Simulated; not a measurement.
**Pb: geometry relaxation**

System: Pb (Pm-3m, 3 atoms in the cell).
Method: DFT r2SCAN, scalar-relativistic, plane waves, PAW, no spin polarisation.

The structure derives from an entry of the Crystallography Open Database. It belongs to a series of runs on one base structure; here: 2 of 2 Ca taken out, relaxed.

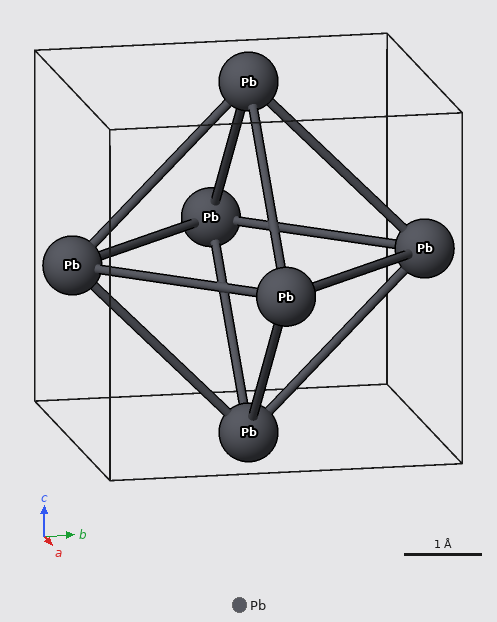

The structure as given in the input (ball-and-stick view of the cell of the calculation, seen slightly off an axis). An atom can appear more than once, as a periodic image. Near neighbours in the periodic cell (some may lie outside the picture): Pb has 8 Pb at 3.33 Å.

Input file
```yaml
crystal:
  lattice:
    - [4.7040887366, 0.0, 0.0]
    - [0.0, 4.7040887366, 0.0]
    - [0.0, 0.0, 4.7040887366]
  atoms:
    - { symbol: Pb, position: [0.0, 0.5, 0.5] }
    - { symbol: Pb, position: [0.5, 0.0, 0.5] }
    - { symbol: Pb, position: [0.5, 0.5, 0.0] }
basis:
  ecutwfc: 500
kpoints:
  mp_grid: { grid: [8, 8, 8] }
hamiltonian:
  xc: r2scan
scf:
  occupations: { method: gaussian, width: 0.1 }
output:
  forces: true
  stress: true
  eigenvalues: true
relax:
  adjacent_minimum: "off"
  f_tol: 0.025
  max_steps: 70
  cell: { stress_tol: 0.12 }
```

Command:
```bash
dft run input.yaml --threads 2 --pin off --max-ram 5120MiB --backend cpu --events-out ev --progress --plain --runs-dir out
```

Output
```
Engine: dft, x86_64-unknown-linux-gnu
Pseudopotentials: kind: paw
Pseudopotential: Pb, paw, valence charge 14, recommended cutoff 500 eV (meta_gga), Pb.paw
Functional definition: r2SCAN
  parameter k0 = 0.174
  parameter k1 = 0.065
  parameter a1 = 4.9479
  exchange = r2scan_x(k0 = k0, k1 = k1, a1 = a1)
  correlation = r2scan_c
Crystal: 3 atoms, lattice volume = 104.094 Å³
Basis set: ecut = 500 eV, 2601 PW (Γ), exchange–correlation on 144×144×144 points (64 copies of the dense FFT grid, shifted against one another)
Bands: 26, of which v1, the nominal top of the filled ones, is band 21 counted from 1 (20 counted from 0)
Symmetry: 48 space group operations
Space group: Pm-3m (ITA 221), of the structure as read, at distance tolerance 4.7e-5 Å
k-points: 35 of 512
Non-local potential: Pb, projectors of the file, l = 0: 2, l = 1: 2, l = 2: 2, l = 3: 2
PAW form: soft (Blöchl's): semilocal exchange-correlation on the pseudo side does not see the compensation charge
PAW frozen core: Pb, regenerated for the run's functional (the file was generated under x = pbe(κ = 0.804, μ = 0.2195149727645171), c = pbe(β = 0.06672455060314922))
PAW one-centre angular grid: Pb, 590 points (default); XC on 160 Gauss nodes
Initial density: superposition of atomic densities (neutral atoms: chi_scale 0, normalization atom), corrected by the library's trained network
Initial wavefunctions: pseudopotential atomic-orbital guess
Functional: x = r2scan, c = r2scan; τ floored in thin density (d = 2e-4 eV/Å³)
SCF iter   1: F=—  HF=-35762.195038 eV  |F-HF|=—  |Δ(HF+E_count)|=         —  Δρ=6.80e-3  dr2=3.74e-2  dr2_τ=3.31e-3  ethr=1.77e-3  ⟨swp⟩=7.7  Hψ=4777  notcnv=0
preconditioner: auto → LDOS  [metal: Δε(μ)=0.041 eV  Ē_g=17.120 eV  σ=0.100 eV  W_gap=0.23  n_scr=26 (ndim 8)  ℏωp=23.6 eV  f_vac=0.048  D(μ)=3.35/eV (n_scr^D=26)  β→1.0]
SCF iter   2: F=—  HF=-35762.201509 eV  |F-HF|=—  |Δ(HF+E_count)|=   6.47e-3  Δρ=3.49e-3  dr2=1.01e-2  dr2_τ=2.41e-4  ethr=8.91e-5  ⟨swp⟩=2.0  Hψ=2079  notcnv=0  defer=21
SCF iter   3: F=—  HF=-35762.198466 eV  |F-HF|=—  |Δ(HF+E_count)|=   3.04e-3  Δρ=6.36e-4  dr2=6.56e-4  dr2_τ=1.06e-5  ethr=2.41e-5  ⟨swp⟩=2.0  Hψ=1627  notcnv=0  defer=21
SCF iter   4: F=—  HF=-35762.198842 eV  |F-HF|=—  |Δ(HF+E_count)|=   3.76e-4  Δρ=1.30e-4  dr2=4.06e-5  dr2_τ=4.88e-7  ethr=1.56e-6  ⟨swp⟩=2.1  Hψ=1493  notcnv=0  defer=21
SCF iter   5: F=—  HF=-35762.198858 eV  |F-HF|=—  |Δ(HF+E_count)|=   1.56e-5  Δρ=1.74e-5  dr2=2.08e-7  dr2_τ=1.21e-8  ethr=9.67e-8  ⟨swp⟩=2.4  Hψ=1526  notcnv=0  defer=21
SCF iter   6: F=-35762.198858 eV  HF=-35762.198858 eV  |F-HF|=1.94e-8  |Δ(HF+E_count)|=   5.17e-7  Δρ=3.96e-6  dr2=2.51e-8  dr2_τ=1.62e-10  ethr=2.38e-10  ⟨swp⟩=9.7  Hψ=5025  notcnv=0
SCF 1 converged in 6 iterations: F = -35762.198858 eV  dr2 = 2.51e-8
  greatest PAW one-centre occupation: 0.976 electrons in one spin orbital (limit 2), on the Pb atom at site 0 (counted from 0), in its partial waves of l = 2
relax step   1: F+E_penalty+E_count = -35762.19885815 eV  Δ(F+E_penalty+E_count) = +0.000e0 eV  max|allowed force component| = 9.028e-29 eV/Å  Δτ_max = 0.0000 Å  P = +0.573 GPa  Ω = 104.094 Å³  (6 SCF iters, dr2 threshold 1.00e-7 eV, accepted)
Crystal: 3 atoms, lattice volume = 105.947 Å³
Basis set: ecut = 500 eV, 2721 PW (Γ), exchange–correlation on 144×144×144 points (64 copies of the dense FFT grid, shifted against one another)
Initial density: handed on by an earlier stage of this run
Initial wavefunctions: those handed on with the density
iter 1 solved again at ethr=2.81e-7 eV; its pass at ethr=3.10e-3 eV (dr2=1.18e-4 eV) is discarded
SCF iter   1: F=—  HF=-35762.182762 eV  |F-HF|=—  |Δ(HF+E_count)|=         —  Δρ=2.52e-4  dr2=1.18e-4  dr2_τ=5.15e-3  ethr=2.81e-7  ⟨swp⟩=2.3  Hψ=6097  notcnv=0
preconditioner: auto → LDOS  [metal: Δε(μ)=0.025 eV  Ē_g=16.973 eV  σ=0.100 eV  W_gap=0.14  n_scr=26 (ndim 8)  ℏωp=23.4 eV  f_vac=0.053  D(μ)=3.39/eV (n_scr^D=26)  β→1.0]
SCF iter   2: F=—  HF=-35762.201300 eV  |F-HF|=—  |Δ(HF+E_count)|=   1.85e-2  Δρ=1.57e-4  dr2=2.50e-5  dr2_τ=5.09e-7  ethr=2.81e-7  ⟨swp⟩=3.0  Hψ=1753  notcnv=0
SCF iter   3: F=—  HF=-35762.201307 eV  |F-HF|=—  |Δ(HF+E_count)|=   6.42e-6  Δρ=8.05e-5  dr2=5.78e-6  dr2_τ=1.53e-7  ethr=5.95e-8  ⟨swp⟩=2.0  Hψ=1651  notcnv=0
SCF iter   4: F=—  HF=-35762.201305 eV  |F-HF|=—  |Δ(HF+E_count)|=   1.26e-6  Δρ=1.37e-5  dr2=3.13e-7  dr2_τ=4.98e-9  ethr=1.38e-8  ⟨swp⟩=2.0  Hψ=1608  notcnv=0
SCF iter   5: F=-35762.201306 eV  HF=-35762.201306 eV  |F-HF|=5.20e-9  |Δ(HF+E_count)|=   1.82e-7  Δρ=3.17e-6  dr2=9.25e-9  dr2_τ=2.88e-10  ethr=7.14e-10  ⟨swp⟩=6.5  Hψ=3877  notcnv=0
SCF 2 converged in 5 iterations: F = -35762.201306 eV  dr2 = 9.25e-9
  greatest PAW one-centre occupation: 0.976 electrons in one spin orbital (limit 2), on the Pb atom at site 2 (counted from 0), in its partial waves of l = 2
relax step   2: F+E_penalty+E_count = -35762.20130557 eV  Δ(F+E_penalty+E_count) = -2.447e-3 eV  max|allowed force component| = 1.122e-29 eV/Å  Δτ_max = 0.0000 Å  P = -0.130 GPa  Ω = 105.947 Å³  energy of the carried Pulay correction = -4.691e-5 eV  (5 SCF iters, dr2 threshold 3.00e-7 eV, accepted)
Crystal: 3 atoms, lattice volume = 105.599 Å³
iter 1 solved again at ethr=7.16e-8 eV; its pass at ethr=3.10e-3 eV (dr2=3.01e-5 eV) is discarded
SCF iter   1: F=—  HF=-35762.200838 eV  |F-HF|=—  |Δ(HF+E_count)|=         —  Δρ=4.11e-5  dr2=3.18e-6  dr2_τ=1.77e-4  ethr=7.16e-8  ⟨swp⟩=3.0  Hψ=5258  notcnv=0
preconditioner: auto → LDOS  [metal: Δε(μ)=0.027 eV  Ē_g=16.990 eV  σ=0.100 eV  W_gap=0.15  n_scr=26 (ndim 8)  ℏωp=23.4 eV  f_vac=0.052  D(μ)=3.40/eV (n_scr^D=26)  β→1.0]
SCF iter   2: F=—  HF=-35762.201460 eV  |F-HF|=—  |Δ(HF+E_count)|=   6.21e-4  Δρ=2.32e-5  dr2=5.52e-7  dr2_τ=1.52e-8  ethr=7.57e-9  ⟨swp⟩=3.0  Hψ=1763  notcnv=0
SCF iter   3: F=—  HF=-35762.201460 eV  |F-HF|=—  |Δ(HF+E_count)|=   3.67e-7  Δρ=1.18e-5  dr2=1.36e-7  dr2_τ=2.80e-9  ethr=1.32e-9  ⟨swp⟩=2.0  Hψ=1651  notcnv=0
SCF iter   4: F=-35762.201460 eV  HF=-35762.201460 eV  |F-HF|=5.39e-9  |Δ(HF+E_count)|=   1.32e-8  Δρ=2.18e-6  dr2=8.67e-9  dr2_τ=2.94e-10  ethr=1.01e-10  ⟨swp⟩=6.0  Hψ=4221  notcnv=0
SCF 3 converged in 4 iterations: F = -35762.201460 eV  dr2 = 8.67e-9
  greatest PAW one-centre occupation: 0.976 electrons in one spin orbital (limit 2), on the Pb atom at site 1 (counted from 0), in its partial waves of l = 2
relax step   3: F+E_penalty+E_count = -35762.20145989 eV  Δ(F+E_penalty+E_count) = -1.543e-4 eV  max|allowed force component| = 1.124e-29 eV/Å  Δτ_max = 0.0000 Å  P = -0.003 GPa  Ω = 105.599 Å³  energy of the carried Pulay correction = -3.816e-5 eV  (4 SCF iters, dr2 threshold 4.24e-8 eV, accepted)
Initial wavefunctions: pseudopotential atomic-orbital guess (no wavefunctions were taken with the density)
iter 1 solved again at ethr=1.48e-8 eV; its pass at ethr=3.10e-3 eV (dr2=6.20e-6 eV) is discarded
SCF iter   1: F=—  HF=-35762.201496 eV  |F-HF|=—  |Δ(HF+E_count)|=         —  Δρ=7.13e-6  dr2=1.59e-8  dr2_τ=4.08e-8  ethr=1.48e-8  ⟨swp⟩=3.9  Hψ=7674  notcnv=0
preconditioner: auto → LDOS  [metal: Δε(μ)=0.027 eV  Ē_g=16.989 eV  σ=0.100 eV  W_gap=0.15  n_scr=26 (ndim 8)  ℏωp=23.4 eV  f_vac=0.052  D(μ)=3.40/eV (n_scr^D=26)  β→1.0]
SCF iter   2: F=—  HF=-35762.201501 eV  |F-HF|=—  |Δ(HF+E_count)|=   5.20e-6  Δρ=1.53e-6  dr2=3.35e-9  dr2_τ=4.78e-11  ethr=3.79e-11  ⟨swp⟩=2.6  Hψ=1753  notcnv=0
SCF iter   3: F=—  HF=-35762.201501 eV  |F-HF|=—  |Δ(HF+E_count)|=  2.18e-10  Δρ=7.31e-7  dr2=7.01e-10  dr2_τ=1.06e-11  ethr=7.98e-12  ⟨swp⟩=2.0  Hψ=1654  notcnv=0
SCF iter   4: F=-35762.201501 eV  HF=-35762.201501 eV  |F-HF|=8.51e-10  |Δ(HF+E_count)|=  6.55e-10  Δρ=4.38e-7  dr2=1.34e-10  dr2_τ=1.90e-11  ethr=1.00e-12  ⟨swp⟩=6.6  Hψ=4203  notcnv=0
SCF 4 converged in 4 iterations: F = -35762.201501 eV  dr2 = 1.34e-10
relax step   4: F+E_penalty+E_count = -35762.20150086 eV  Δ(F+E_penalty+E_count) = -4.096e-5 eV  max|allowed force component| = 1.581e-29 eV/Å  Δτ_max = 0.0000 Å  P = -0.003 GPa  Ω = 105.599 Å³  stress off target by 2.84e-3 GPa  SCF on the basis re-selected at this cell (its energy is not comparable with the rows above)  (4 SCF iters)
```

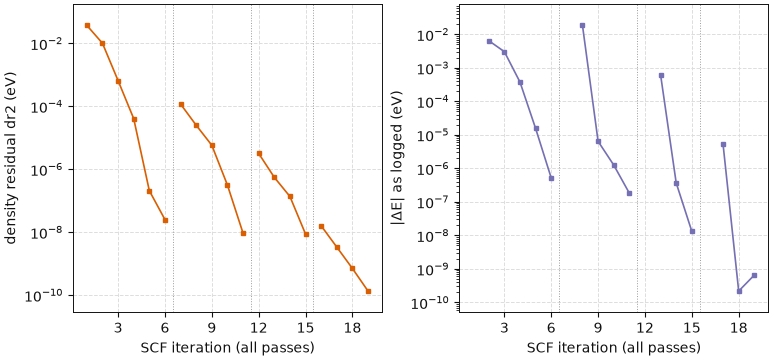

Convergence of the self-consistent field: density residual dr2 and size of the energy change against the SCF iteration. The dotted lines part the SCF passes of the relaxation: geometry steps, rejected trials and re-solves on a re-selected basis. The passes take 6, 5, 4 and 4 iterations.

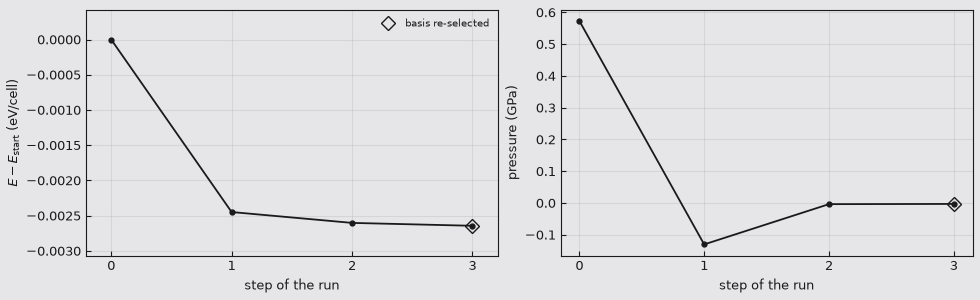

Progress of the relaxation, step by step (the first geometry is step 0 here and step 1 in the log). Over 2 geometry steps the energy falls by 2.6 meV per cell of the calculation. All forces vanish by symmetry, so only the cell relaxes. Pressure: 0.57 GPa at the start and 0.00 GPa at the end. The atoms keep their places relative to the cell (all moves are under 0.005 Å). A last SCF at the same geometry on a re-selected plane-wave basis shifts the energy by next to nothing (0.0 meV per cell of the calculation).

```
basis re-selected at this cell: Δ(F+E_penalty+E_count) = -4.096e-5 eV, ΔP = +0.001 GPa vs the last step (what re-selecting the basis moved, of the pressure what is left beyond the Pulay correction that the steps carried, after the strain that the cell walked since its last selection, with what the two solves' SCF thresholds leave and, on support functions, any second-order correction that the steps lacked; it is no measure of the basis error at this ecutwfc). This SCF's stress stands 2.84e-3 GPa from its target on what of the cell is left free (relax.cell.stress_tol is 1.20e-1 GPa) and its largest allowed force component is 1.58e-29 eV/Å (relax.f_tol is 2.50e-2 eV/Å): within both
SCF converged after 4 iterations
Free energy (F): -35762.201501 eV
Harris-Foulkes:  -35762.201501 eV  (|F-HF|=8.51e-10)
Internal energy: -35762.184510 eV  (E = F + TS)
E sigma→0 (E₀):  -35762.193005 eV
Entropy (-TS):   -0.016991 eV (-5.664 meV/atom)
Fermi energy:    8.584928 eV
--- Per-component energies (eV) ---
  E_band       = -224.527890
  E_kinetic    = 865.597640
  E_local      = -3636.127765  (includes V_loc(G=0)·N_el)
  E_nonlocal   = 1051.300752
  E_hartree    = 1465.299984
  E_xc         = -622.549435
  E_vxc        = -433.420601  (∫ρ·V_xc dr)
  E_paw        = -31303.848179  (= ΣΔE_a)
  E_vpaw       = -1034.849587  (= ΣTr[D̂ρ^β])
  E_aug_tail   = 0.000056  (compensation charges beyond the density's cutoff)
  E_vtau       = 32.372094  (kinetic-family band-sum trace: ∫τ·v_τ [+ j·A + Jᵃ·Aᵃ] dr)
  E_ewald      = -3584.754070
  E_core_change = 2.896507  (= ΣΔE_core)
  E_smearing   = -0.016991  (= −TS)
  E_closure    = 0.000000  (closes the sum)
  Σ components = -35762.201501   (vs F -35762.201501, Δ=0.00e0)
--- Forces (eV/Å), atoms counted from 1 ---
  atom   1  Pb     0.00000000    -0.00000000     0.00000000
  atom   2  Pb    -0.00000000     0.00000000    -0.00000000
  atom   3  Pb    -0.00000000     0.00000000     0.00000000
  max |Σ_I F_I| component: 4.57e-29 eV/Å
--- Stress (GPa, compression-positive) ---
       -0.002844       0.000000      -0.000000
        0.000000      -0.002844       0.000000
        0.000000       0.000000      -0.002844
  P = ⅓ Tr σ = -0.0028 GPa (-0.028 kbar)
--- Band table (eV; the first three rows and the last of 35) ---
  k-point 0: bands = ["-9.2190", "-9.2190", "-9.2190", "-9.1835", "-9.0162", "-9.0162", "-8.8263", "-8.8263", "-8.8263", "-8.7512", "-8.7512", "-8.6383", "-8.5795", "-8.5795", "-8.5795", "-3.1547", "2.4177", "2.4177", "6.1979", "6.1979", "6.1979", "11.8782", "11.9614", "11.9614", "11.9614", "14.3631"]
  k-point 1: bands = ["-9.2158", "-9.1978", "-9.1978", "-9.1681", "-9.0136", "-9.0027", "-8.8295", "-8.8272", "-8.8272", "-8.7637", "-8.7509", "-8.6499", "-8.6057", "-8.6057", "-8.5795", "-3.0526", "1.9056", "2.4401", "6.3265", "6.3265", "6.7238", "11.5412", "11.7144", "11.7144", "12.1729", "13.6183"]
  k-point 2: bands = ["-9.2080", "-9.1366", "-9.1366", "-9.1263", "-9.0071", "-8.9656", "-8.8376", "-8.8304", "-8.8304", "-8.7991", "-8.7503", "-8.6823", "-8.6778", "-8.6778", "-8.5795", "-2.7538", "0.8943", "2.4963", "6.6899", "6.6899", "7.7594", "10.7776", "10.9827", "10.9827", "12.3278", "13.1210"]
  k-point 34: bands = ["-9.0994", "-9.0994", "-9.0994", "-9.0387", "-9.0387", "-9.0387", "-9.0176", "-8.8009", "-8.8009", "-8.8009", "-8.7752", "-8.7752", "-8.6278", "-8.6278", "-8.6278", "0.4945", "0.4945", "0.4945", "3.8811", "5.8530", "5.8530", "5.8530", "11.6252", "15.6799", "15.6799", "16.5283"]
--- Relaxed structure (3 steps of the walk, 3 accepted, 1 SCFs on fresh bases) ---
  F+E_penalty+E_count = -35762.20150086 eV   max|allowed force component| = 1.581e-29 eV/Å   (the final SCF, on the basis selected at the relaxed cell)
  cell:  # Å, volume = 105.5994 Å³
    - [4.7266538874377, -4.493836536903551e-34, -2.5679065925163143e-34]
    - [-2.5679065925163143e-34, 4.7266538874377, 0.0]
    - [6.419766481290786e-35, 0.0, 4.7266538874377]
  atoms:
    - { symbol: Pb, position: [7.818711378444217e-37, 0.5, 0.5] }
    - { symbol: Pb, position: [0.5, -7.463315407241061e-37, 0.5] }
    - { symbol: Pb, position: [0.5, 0.5, -3.55395971790683e-38] }
```

Trajectory as extended XYZ (Å, eV, eV/Å), 4 frames, from step=1 to step=4
```
3
Lattice="4.7041 0.0000 0.0000 0.0000 4.7041 0.0000 0.0000 0.0000 4.7041" Properties=species:S:1:pos:R:3:forces:R:3 step=1 energy=-35762.19886 pressure_GPa=0.57
Pb    0.0000    2.3520    2.3520    0.0000   0.0000   0.0000
Pb    2.3520    0.0000    2.3520    0.0000   0.0000   0.0000
Pb    2.3520    2.3520    0.0000    0.0000   0.0000   0.0000
3
Lattice="4.7318 0.0000 0.0000 0.0000 4.7318 0.0000 0.0000 0.0000 4.7318" Properties=species:S:1:pos:R:3:forces:R:3 step=2 energy=-35762.20131 pressure_GPa=-0.13
Pb    0.0000    2.3659    2.3659    0.0000   0.0000   0.0000
Pb    2.3659    0.0000    2.3659    0.0000   0.0000   0.0000
Pb    2.3659    2.3659    0.0000    0.0000   0.0000   0.0000
3
Lattice="4.7267 0.0000 0.0000 0.0000 4.7267 0.0000 0.0000 0.0000 4.7267" Properties=species:S:1:pos:R:3:forces:R:3 step=3 energy=-35762.20146 pressure_GPa=-0.00
Pb    0.0000    2.3633    2.3633    0.0000   0.0000   0.0000
Pb    2.3633    0.0000    2.3633    0.0000   0.0000   0.0000
Pb    2.3633    2.3633    0.0000    0.0000   0.0000   0.0000
3
Lattice="4.7267 0.0000 0.0000 0.0000 4.7267 0.0000 0.0000 0.0000 4.7267" Properties=species:S:1:pos:R:3:forces:R:3 step=4 energy=-35762.20150 pressure_GPa=-0.00
Pb    0.0000    2.3633    2.3633    0.0000   0.0000   0.0000
Pb    2.3633    0.0000    2.3633    0.0000   0.0000   0.0000
Pb    2.3633    2.3633    0.0000    0.0000   0.0000   0.0000
```

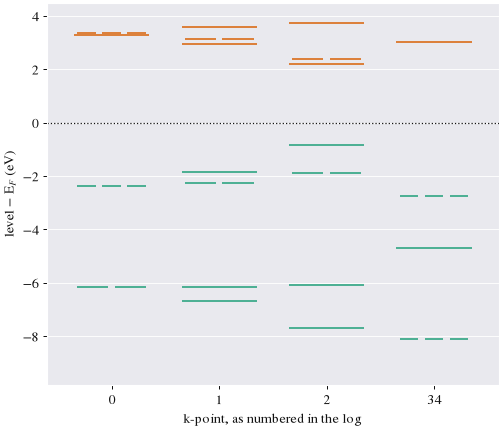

Kohn–Sham levels near the Fermi level (dotted) at the few k-points that the log prints; levels within 0.02 eV of each other stand side by side. The system is metallic on the full mesh.

Key numbers

```csv
quantity,value
outcome,converged
space group (tolerance 0.01 Å),Pm-3m (221)
electrons treated,42
free energy,−35762.2015 eV
Fermi energy,8.585 eV
gap on the k-point mesh,none (metallic)
pressure,0.00 GPa
final volume,105.60 Å³
largest force (length of the vector) at the end,under 0.001 eV/Å
final cell,"a = 4.727 Å, b = 4.727 Å, c = 4.727 Å, α = 90.00°, β = 90.00°, γ = 90.00°"
hardware,"2 threads of INTEL XEON PLATINUM @ 2.10GHz (Emerald Rapids), 24 GiB of memory available, shared host"
wall time,14 s (CPU time 28 s)
peak memory,0.69 GiB
```

Spin–orbit coupling is left out, which matters for Pb.
